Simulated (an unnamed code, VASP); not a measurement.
# Cross-check of GaAs between VASP and the unnamed code

Wanted: the spread between two codes on one cell, functional and k mesh.

Method: plane waves, with VASP 6.6.1 beside it; zone-centre phonons at r2SCAN and zone-centre phonons at r2SCAN with rVV10, in the unnamed code.

### 1. Starting point

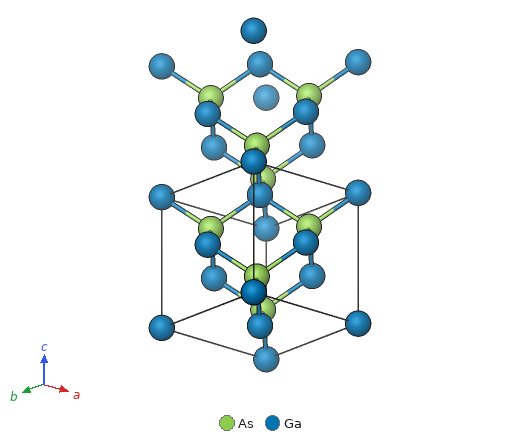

Start, viewed from a free direction; arsenic green, gallium blue. 1×1×2 cells are drawn. This picture shows the conventional cell, with its axes. Bonds to atoms that aren't drawn are left out. Some periodic images of atoms are drawn too.

### 2. VASP: zone-centre phonons, r2SCAN

Second derivatives magnify differences that forces hide, and they need a tight electronic threshold.

Lines of VASP's logs that name or quote its potential files are left out.

File INCAR:

```
SYSTEM = GaAs
PREC = Accurate
ENCUT = 450
EDIFF = 1E-08
NELM = 100
ISMEAR = 0
SIGMA = 0.03
LREAL = .FALSE.
ALGO = Normal
METAGGA = R2SCAN
LASPH = .TRUE.
NBANDS = 15
LORBIT = 11
LWAVE = .FALSE.
LCHARG = .FALSE.
KPAR = 2
IBRION = 6
NFREE = 2
POTIM = 0.015
NSW = 1
ISIF = 2
```

File POSCAR:

```
GaAs
1.0
    0.0000000000      2.8335152447      2.8335152447
    2.8335152447      0.0000000000      2.8335152447
    2.8335152447      2.8335152447      0.0000000000
As Ga
1 1
Direct
    0.7500000000      0.7500000000      0.7500000000
    0.0000000000      0.0000000000      0.0000000000
```

File KPOINTS:

```
Automatic mesh
0
Gamma
6 6 6
0 0 0
```

Potentials, in the order of the species: As and Ga_d (PBE family, release 64).

On the command line:

```console
> mpirun -np 2 vasp_std
```

Numbers of over 12 decimals in the logs are rounded to 6 here.

The log of the run:

```text
[banner, memory and clock lines left out]
running    2 mpi-ranks, on    1 nodes
 distrk:  each k-point on    1 cores,    2 groups
 distr:  one band on    1 cores,    1 groups

 POSCAR found type information on POSCAR AsGa
 POSCAR found :  2 types and       2 ions
|                                                                             |
|               ----> ADVICE to this user running VASP <----                  |
|                                                                             |
|     You enforced a specific xc type in the INCAR file but a different       |
|     [... a line on the potential file left out ...]
|     I HOPE YOU KNOW WHAT YOU ARE DOING!                                     |
|                                                                             |

 LDA part: xc-table for (None), standard interpolation
 POSCAR, INCAR and KPOINTS ok, starting setup
 FFT: planning ... GRIDC
 FFT: planning ... GRID_SOFT
 FFT: planning ... GRID
 WAVECAR not read
 entering main loop
       N       E                     dE             d eps       ncg     rms          rms(c)
DAV:   1     0.614289823928E+02    0.61429E+02   -0.87284E+03   488   0.154E+03
DAV:   2    -0.227644102012E+02   -0.84193E+02   -0.80677E+02   585   0.312E+02
DAV:   3    -0.290204651147E+02   -0.62561E+01   -0.62393E+01   564   0.691E+01
DAV:   4    -0.291173772106E+02   -0.96912E-01   -0.96905E-01   621   0.979E+00
DAV:   5    -0.291187072703E+02   -0.13301E-02   -0.13300E-02   599   0.102E+00    0.316E+00
DAV:   6    -0.270385375518E+02    0.20802E+01   -0.52317E-01   557   0.138E+01    0.190E+00
DAV:   7    -0.270314524736E+02    0.70851E-02   -0.17254E-01   557   0.357E+00    0.869E-01
DAV:   8    -0.270350854310E+02   -0.36330E-02   -0.82762E-03   613   0.754E-01    0.325E-01
DAV:   9    -0.270355334919E+02   -0.44806E-03   -0.13623E-03   565   0.422E-01    0.472E-02
DAV:  10    -0.270355442338E+02   -0.10742E-04   -0.12484E-04   599   0.810E-02    0.229E-02
DAV:  11    -0.270355409039E+02    0.33299E-05   -0.16163E-05   571   0.291E-02    0.221E-03
DAV:  12    -0.270355403354E+02    0.56851E-06   -0.52848E-07   642   0.104E-02    0.899E-04
DAV:  13    -0.270355419625E+02   -0.16271E-05   -0.56502E-08   586   0.216E-03    0.377E-04
DAV:  14    -0.270355423269E+02   -0.36443E-06   -0.86674E-09   471   0.153E-03    0.813E-05
DAV:  15    -0.270355422650E+02    0.61896E-07   -0.66755E-10   366   0.314E-04    0.357E-05
DAV:  16    -0.270355422557E+02    0.92555E-08   -0.18561E-10   352   0.188E-04
   1 F= -.27035542E+02 E0= -.27035542E+02  d E =-.992369E-22
[...]
2 F= -.27034478E+02 E0= -.27034478E+02  d E =-.168784E-13
[...]
3 F= -.27034475E+02 E0= -.27034475E+02  d E =-.334295E-14
[...]
4 F= -.27034369E+02 E0= -.27034369E+02  d E =-.430785E-14
 Finite differences progress:
  Degree of freedom:   2/  2
  Displacement:        1/  2
  Total:               3/  4
 bond charge predicted
       N       E                     dE             d eps       ncg     rms          rms(c)
DAV:   1    -0.270255193902E+02    0.88491E-02   -0.23456E+00  1436   0.107E+01    0.780E-02
DAV:   2    -0.270341654522E+02   -0.86461E-02   -0.40389E-02  1713   0.171E+00    0.514E-02
DAV:   3    -0.270342872890E+02   -0.12184E-03   -0.10745E-03  1774   0.275E-01    0.388E-02
DAV:   4    -0.270343577204E+02   -0.70431E-04   -0.12065E-04  1738   0.118E-01    0.111E-02
DAV:   5    -0.270343694111E+02   -0.11691E-04   -0.19883E-05  1716   0.410E-02    0.437E-03
DAV:   6    -0.270343703170E+02   -0.90591E-06   -0.16119E-06  1781   0.162E-02    0.125E-03
DAV:   7    -0.270343704599E+02   -0.14287E-06   -0.23692E-07  1737   0.517E-03    0.453E-04
DAV:   8    -0.270343704431E+02    0.16843E-07   -0.14134E-08  1401   0.107E-03    0.190E-04
DAV:   9    -0.270343704106E+02    0.32453E-07   -0.31028E-09  1103   0.523E-04    0.266E-05
DAV:  10    -0.270343704083E+02    0.23520E-08   -0.62818E-10  1019   0.275E-04
   5 F= -.27034370E+02 E0= -.27034370E+02  d E =-.360198E-13
 Finite differences progress:
  Degree of freedom:   2/  2
  Displacement:        2/  2
  Total:               4/  4
```

Hardware: 2 MPI ranks of Intel Xeon 6975P-C (Granite Rapids), shared host.

From OUTCAR (step 2):

```text
ion  position               nearest neighbor table
   1  0.750  0.750  0.750-   2 2.45   2 2.45   2 2.45   2 2.45
   2  0.000  0.000  0.000-   1 2.45   1 2.45   1 2.45   1 2.45

  LATTYP: Found a face centered cubic cell.
 ALAT       =     5.6670304894

 Subroutine GETGRP returns: Found 24 space group operations
 (whereof 24 operations were pure point group operations)

The static configuration has the point symmetry T_d .

 Found     16 irreducible k-points:

   k-points           NKPTS =     16   k-points in BZ     NKDIM =     16   number of bands    NBANDS=     15

   dimension x,y,z NGX =    28 NGY =   28 NGZ =   28
   dimension x,y,z NGXF=    56 NGYF=   56 NGZF=   56

   ENCUT  =  450.0 eV  33.07 Ry    5.75 a.u.   6.93  6.93  6.93*2*pi/ulx,y,z

   NELECT =      18.0000    total number of electrons

 k-points in reciprocal lattice and weights: Automatic mesh
   0.00000000  0.00000000  0.00000000       0.005
   0.16666667  0.00000000  0.00000000       0.037
   0.33333333  0.00000000  0.00000000       0.037
   0.50000000  0.00000000  0.00000000       0.019
   0.16666667  0.16666667  0.00000000       0.028
   0.33333333  0.16666667  0.00000000       0.111
   0.50000000  0.16666667  0.00000000       0.111
  -0.33333333  0.16666667  0.00000000       0.111
  -0.16666667  0.16666667  0.00000000       0.056
[...]
-0.33333333  0.33333333  0.16666667       0.111
  -0.33333333  0.50000000  0.16666667       0.056

 average (electrostatic) potential at core
       1 -54.9603       2 -71.3177

 E-fermi :   3.8051

 k-point     1 :       0.0000    0.0000    0.0000
  band No.  band energies     occupation
    ...
      5     -11.5268      2.00000
      6      -9.5388      2.00000
      7       3.5711      2.00000
      8       3.6196      2.00000
      9       3.6660      2.00000
     10       4.5576      0.00000
     11       7.6231      0.00000
     12       7.6539      0.00000
     13       7.6867      0.00000
     14      11.8357      0.00000
    ...

 k-point     2 :       0.1667    0.0000    0.0000
  band No.  band energies     occupation
    ...
      5     -11.5270      2.00000
      6      -9.2040      2.00000
      7       0.9008      2.00000
      8       3.2112      2.00000
      9       3.2730      2.00000
     10       5.6140      0.00000
     11       8.1882      0.00000
     12       8.2454      0.00000
     13       8.6905      0.00000
     14      13.1492      0.00000
    ...

 k-point     3 :       0.3333    0.0000    0.0000
  band No.  band energies     occupation
    ...
      5     -11.5252      2.00000
      6      -8.3417      2.00000
      7      -1.8790      2.00000
      8       2.6415      2.00000
      9       2.7057      2.00000
     10       5.1966      0.00000
     11       8.6238      0.00000
     12       8.7141      0.00000
     13      11.3706      0.00000
     14      13.0026      0.00000
    ...

  Total       -0.0038455      0.0040152      0.0040152      0.0000000      0.0992850      0.0000000
  in kB       -0.1354118      0.1413867      0.1413867      0.0000000      3.4961313      0.0000000
  external PRESSURE =       0.0491205 kB  Pullay stress =       0.0000000 kB

  energy-cutoff  :      450.00
  volume of cell :       45.50
      direct lattice vectors                 reciprocal lattice vectors
     0.000000000  2.833515245  2.833515245    -0.176459259  0.176459259  0.176459259
     2.833515245  0.000000000  2.833515245     0.176459259 -0.176459259  0.176459259
     2.833515245  2.833515245  0.000000000     0.176459259  0.176459259 -0.176459259

 POSITION                                       TOTAL-FORCE (eV/Angst)
 -----------------------------------------------------------------------------------
      4.25027      4.25027      4.25027        -0.147766      0.000000      0.000000
     -0.01500      0.00000      0.00000         0.147766     -0.000000     -0.000000
 -----------------------------------------------------------------------------------
    total drift:                                0.013891      0.000011      0.000013

  FREE ENERGIE OF THE ION-ELECTRON SYSTEM (eV)
  ---------------------------------------------------
  free  energy   TOTEN  =       -27.0343704083 eV

  energy  without entropy=      -27.0343704083  energy(sigma->0) =      -27.03437041

 Eigenvectors and eigenvalues of the dynamical matrix
 ----------------------------------------------------

   1 f  =    8.079072 THz    50.762308 2PiTHz  269.488840 cm-1    33.412343 meV
             X         Y         Z           dx          dy          dz
      4.250273  4.250273  4.250273     0.000000    0.686200    0.000000
      0.000000  0.000000  0.000000     0.000000   -0.727413    0.000000

   2 f  =    8.079072 THz    50.762308 2PiTHz  269.488840 cm-1    33.412343 meV
             X         Y         Z           dx          dy          dz
      4.250273  4.250273  4.250273    -0.686200    0.000000    0.000000
      0.000000  0.000000  0.000000     0.727413    0.000000    0.000000

   3 f  =    8.079072 THz    50.762308 2PiTHz  269.488840 cm-1    33.412343 meV
             X         Y         Z           dx          dy          dz
      4.250273  4.250273  4.250273     0.000000    0.000000   -0.686200
      0.000000  0.000000  0.000000     0.000000    0.000000    0.727413

   4 f/i=    0.090255 THz     0.567087 2PiTHz    3.010574 cm-1     0.373263 meV
             X         Y         Z           dx          dy          dz
      4.250273  4.250273  4.250273     0.727413    0.000000    0.000000
      0.000000  0.000000  0.000000     0.686200    0.000000    0.000000

   5 f/i=    0.090255 THz     0.567087 2PiTHz    3.010574 cm-1     0.373263 meV
             X         Y         Z           dx          dy          dz
      4.250273  4.250273  4.250273     0.000000   -0.727413    0.000000
      0.000000  0.000000  0.000000     0.000000   -0.686200    0.000000

   6 f/i=    0.090255 THz     0.567087 2PiTHz    3.010574 cm-1     0.373263 meV
             X         Y         Z           dx          dy          dz
      4.250273  4.250273  4.250273     0.000000    0.000000    0.727413
      0.000000  0.000000  0.000000     0.000000    0.000000    0.686200

 ELASTIC MODULI CONTR FROM IONIC RELAXATION (kBar)
 Direction    XX          YY          ZZ          XY          YZ          ZX
 --------------------------------------------------------------------------------
 XX          -0.0000      0.0000      0.0000      0.0000      0.0000      0.0000
 YY           0.0000     -0.0000      0.0000      0.0000      0.0000      0.0000
 ZZ           0.0000      0.0000     -0.0000      0.0000      0.0000      0.0000
 XY           0.0000      0.0000      0.0000   -166.6457      0.0000      0.0000
 YZ           0.0000      0.0000      0.0000      0.0000   -166.6457      0.0000
 ZX           0.0000      0.0000      0.0000      0.0000      0.0000   -166.6457
 --------------------------------------------------------------------------------

 total charge
# of ion       s       p       d       tot
------------------------------------------
    1        1.201   1.640   0.032   2.873
    2        0.845   0.789   9.998  11.632
--------------------------------------------------
tot          2.046   2.429  10.029  14.505

[... 3 further parts left out ...]
```

### 3. The unnamed code: zone-centre phonons, r2SCAN

The unnamed code runs on its default PAW (the set named soft_2) files.

The same cell, functional, mesh and smearing now go to the unnamed code, which takes its cutoff from its data sets.

File input.yaml:

```yaml
crystal:
  lattice:
    - [0.0, 2.8335152447, 2.8335152447]
    - [2.8335152447, 0.0, 2.8335152447]
    - [2.8335152447, 2.8335152447, 0.0]
  atoms:
    - { symbol: As, position: [0.75, 0.75, 0.75] }
    - { symbol: Ga, position: [0.0, 0.0, 0.0] }
hamiltonian:
  xc: r2scan
  pseudopotentials: { kind: paw }
kpoints:
  mp_grid: { grid: [6, 6, 6] }
scf:
  occupations: { method: gaussian, width: 0.03 }
phonons:
  method: dfpt
  qpoints: [[0, 0, 0]]
```

On the command line:

```console
> dft run input.yaml --threads 4 --pin off --max-ram 9216MiB --backend cpu --events-out ev --progress --plain --runs-dir out
```

The log of the run:

```text
Engine: dft, aarch64-unknown-linux-gnu
Pseudopotentials: kind: paw
Pseudopotential: As, paw, valence charge 15, recommended cutoff 500 eV (meta_gga), As.paw
Pseudopotential: Ga, paw, valence charge 13, recommended cutoff 500 eV (meta_gga), Ga.paw
Functional definition: r2SCAN
  parameter k0 = 0.174
  parameter k1 = 0.065
  parameter a1 = 4.9479
  exchange = r2scan_x(k0 = k0, k1 = k1, a1 = a1)
  correlation = r2scan_c
Crystal: 2 atoms, lattice volume = 45.500 Å³
Basis set: ecut = 500 eV, 1139 PW (Γ), exchange–correlation on 150×150×150 points (125 copies of the dense FFT grid, shifted against one another)
Bands: 18, of which v1, the nominal top of the filled ones, is band 14 counted from 1 (13 counted from 0)
Symmetry: 24 space group operations
k-points: 46 of 216 (irreducible under 4 space group operations, time reversal used)
Non-local potential: As, projectors of the file, l = 0: 2, l = 1: 2, l = 2: 3, l = 3: 1
Non-local potential: Ga, projectors of the file, l = 0: 2, l = 1: 2, l = 2: 3, l = 3: 1
PAW form: soft (Blöchl's): semilocal exchange-correlation on the pseudo side does not see the compensation charge
PAW frozen core: As, regenerated for the run's functional (the file was generated under x = pbe(κ = 0.804, μ = 0.219515), c = pbe(β = 0.066725))
PAW frozen core: Ga, regenerated for the run's functional (the file was generated under x = pbe(κ = 0.804, μ = 0.219515), c = pbe(β = 0.066725))
PAW one-centre angular grid: As, 590 points (default); XC on 160 Gauss nodes
PAW one-centre angular grid: Ga, 590 points (default); XC on 160 Gauss nodes
Initial density: superposition of atomic densities (neutral atoms: chi_scale 0, normalization atom), corrected by the library's trained network
Initial wavefunctions: pseudopotential atomic-orbital guess
Functional: x = r2scan, c = r2scan; τ floored in thin density (d = 2e-4 eV/Å³)
SCF iter   1: F=—  HF=-8655.727708 eV  |F-HF|=—  |Δ(HF+E_count)|=         —  Δρ=8.14e-3  dr2=1.10e-2  dr2_τ=4.42e-3  ethr=1.77e-3  ⟨swp⟩=6.0  Hψ=3922  notcnv=0
preconditioner: auto → none  [insulator: Δε(μ)=0.893 eV  Ē_g=16.304 eV  σ=0.030 eV  W_gap=1.00  n_scr=14 (ndim 8)  ℏωp=23.4 eV  f_vac=0.094  D(μ)=0.00/eV (n_scr^D=0)  ε∞_Penn≈3.1]
SCF iter   2: F=—  HF=-8655.737577 eV  |F-HF|=—  |Δ(HF+E_count)|=   9.87e-3  Δρ=1.75e-3  dr2=1.42e-3  dr2_τ=3.64e-5  ethr=3.95e-5  ⟨swp⟩=2.0  Hψ=2028  notcnv=0
SCF iter   3: F=—  HF=-8655.737268 eV  |F-HF|=—  |Δ(HF+E_count)|=   3.09e-4  Δρ=1.59e-3  dr2=4.14e-4  dr2_τ=3.84e-6  ethr=5.09e-6  ⟨swp⟩=2.0  Hψ=1424  notcnv=0
SCF iter   4: F=—  HF=-8655.737471 eV  |F-HF|=—  |Δ(HF+E_count)|=   2.03e-4  Δρ=3.19e-4  dr2=3.19e-5  dr2_τ=5.64e-7  ethr=1.48e-6  ⟨swp⟩=2.7  Hψ=1563  notcnv=0
SCF iter   5: F=—  HF=-8655.737459 eV  |F-HF|=—  |Δ(HF+E_count)|=   1.21e-5  Δρ=4.83e-5  dr2=1.17e-6  dr2_τ=1.10e-8  ethr=1.14e-7  ⟨swp⟩=2.0  Hψ=1472  notcnv=0
SCF iter   6: F=—  HF=-8655.737456 eV  |F-HF|=—  |Δ(HF+E_count)|=   3.29e-6  Δρ=1.49e-5  dr2=1.25e-7  dr2_τ=2.26e-9  ethr=4.17e-9  ⟨swp⟩=2.0  Hψ=1472  notcnv=0
SCF iter   7: F=—  HF=-8655.737456 eV  |F-HF|=—  |Δ(HF+E_count)|=   9.32e-9  Δρ=3.51e-6  dr2=6.77e-9  dr2_τ=5.03e-11  ethr=4.45e-10  ⟨swp⟩=2.0  Hψ=998  notcnv=0
SCF iter   8: F=—  HF=-8655.737456 eV  |F-HF|=—  |Δ(HF+E_count)|=   1.27e-9  Δρ=3.25e-7  dr2=2.03e-11  dr2_τ=1.03e-12  ethr=2.42e-11  ⟨swp⟩=2.0  Hψ=1472  notcnv=0
SCF iter   9: F=-8655.737456 eV  HF=-8655.737456 eV  |F-HF|=1.82e-12  |Δ(HF+E_count)|=  4.73e-11  Δρ=5.32e-8  dr2=1.38e-12  dr2_τ=1.79e-14  ethr=1.00e-12  ⟨swp⟩=5.0  Hψ=3375  notcnv=0
SCF 1 converged in 9 iterations: F = -8655.737456 eV  dr2 = 1.38e-12
  greatest PAW one-centre occupation: 0.999 electrons in one spin orbital (limit 2), on the As atom at site 0 (counted from 0), in its partial waves of l = 2
DFPT response loops at Γ: preconditioner auto → none (the input reference at scf.mixing.eps_inf says where Resta's filter doesn't serve); β = 0.50; Broyden in place of MSR1
SCF converged after 9 iterations
Free energy (F): -8655.737456 eV
Harris-Foulkes:  -8655.737456 eV  (|F-HF|=1.82e-12)
Internal energy: -8655.737456 eV  (E = F + TS)
E sigma→0 (E₀):  -8655.737456 eV
Fermi energy:    8.327304 eV
--- Per-component energies (eV) ---
  E_band       = -333.231550
  E_kinetic    = 218.467711
  E_local      = -3929.747195  (includes V_loc(G=0)·N_el)
  E_nonlocal   = -242.811447
  E_hartree    = 1981.512253
  E_xc         = -136.519176
  E_vxc        = -143.784298  (∫ρ·V_xc dr)
  E_paw        = -3852.149482  (= ΣΔE_a)
  E_vpaw       = -205.884927  (= ΣTr[D̂ρ^β])
  E_aug_tail   = -0.000041  (compensation charges beyond the density's cutoff)
  E_vtau       = 7.504136  (kinetic-family band-sum trace: ∫τ·v_τ [+ j·A + Jᵃ·Aᵃ] dr)
  E_ewald      = -2692.379601
  E_core_change = -2.110478  (= ΣΔE_core)
  E_smearing   = -0.000000  (= −TS)
  E_closure    = 0.000000  (closes the sum)
  Σ components = -8655.737456   (vs F -8655.737456, Δ=0.00e0)
--- Band table (eV; the first three rows and the last of 46) ---
  k-point 0: bands = [... 10 lower, -5.3078, 7.8478, 7.8478, 7.8478, 8.8058, 11.8919, 11.8919, 11.8919]
  k-point 1: bands = [... 10 lower, -4.9735, 5.1594, 7.4601, 7.4601, 9.8408, 12.4566, 12.4566, 12.9318]
  k-point 2: bands = [... 10 lower, -4.1143, 2.3820, 6.8967, 6.8967, 9.4177, 12.8969, 12.8969, 15.6103]
  k-point 45: bands = [... 10 lower, -2.9078, 1.2293, 4.1254, 5.3413, 11.8012, 12.5911, 14.4911, 15.7736]
--- Phonons (Γ-DFPT): 2 representative perturbations + reference, on 46 of 216 k-points (Σ response iterations 11) ---
  k mesh reduced under 4 symmetry operations, with k and −k counted as one. Each operation leaves every solved perturbation unchanged. A smaller set is not considered because the functional reads the kinetic-energy density
  ASR residual: 3.705e-5 → 0.000e0 eV/Å²; symmetrization residual: 2.137e-5 eV/Å²
  ASR residual per site (eV/Å²): 6.32e-6 3.70e-5
  Γ frequencies (cm⁻¹): 0.00 0.00 0.00 265.50 265.50 265.50
  non-analytic LO–TO correction: not included (Born effective charges unavailable; polar crystals: no LO–TO splitting at Γ)
--- Phonons (arbitrary-q DFPT): 1 explicit q-point ---
  q = [0, 0, 0] (of the zone-centre solve; hermiticity 4.56e-6, symmetrization 3.86e-13): -0.00 -0.00 0.00 265.50 265.50 265.50
  sum rule: each row above includes the acoustic sum rule's correction from the zone centre's row sums; it moved no ω² by more than (0.38 cm⁻¹)²
```

It took 19 s on 4 threads of Arm Neoverse N1, shared host; peak memory 1.1 GiB; 71 s of CPU time.

### 4. Differences

Known differences besides the PAW data sets themselves: VASP keeps PBE cores, the unnamed code makes them for the functional; the data sets hold 28 valence electrons in the unnamed code (default PAW (the set named soft_2) files) and 18 in VASP; the cutoff is 500 eV in the unnamed code and 450 eV in VASP; VASP uses finite displacements, the unnamed code perturbation theory. Total energies have different zeros and are not compared.

Compared:

| quantity | unnamed code | VASP | difference |
| --- | --- | --- | --- |
| mode 4 to 6 (cm⁻¹) | 265.5 | 269.5 | -1.48 % |

[end of part 1 of 2]

[Lines on the potential files, build, host, timing and source positions are cut from VASP's logs without a mark.]

[Logs are printed without paths, hosts, clocks, repeated set-up lines and the standing remarks that a program may print on its own settings, such as how far it seeks lower states.]

[Hosts, paths, dates, database ids (printed as entryN), source tags and the programs' standing remarks are cut or masked in the printed files.]
